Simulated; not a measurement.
# Relaxation around N on the O site in Al₂O₃

N on the O site in Al₂O₃, a crystal with space group R3̄c: charge state +1, in a supercell of 80 atoms whose total spin moment was set to 2 μB. The atoms were relaxed with PBE.

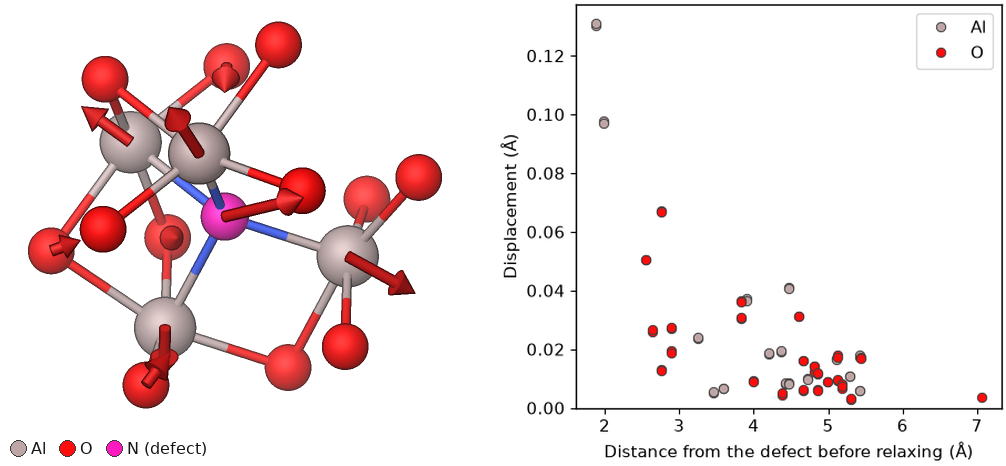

Left: the surroundings of the defect before relaxing, with arrows 9 times as long as the displacements. Right: how far each other atom moves.

The nearest neighbours of the N atom are four Al. Their distance from it grows from 1.93 to 2.07 Å on average. N itself leaves the site's centre by 0.17 Å. The largest displacement of another atom is 0.13 Å; beyond 4.8 Å, half the shortest distance between a defect and its periodic image, no atom moves by more than 0.02 Å.

The run (relaxation of atoms, PBE, spin-polarised, Al32NO47, 80 atoms, charge +1, k-mesh 1×1×1, cutoff 420 eV) took 76 s on 4 threads of Arm Neoverse V1, shared host.
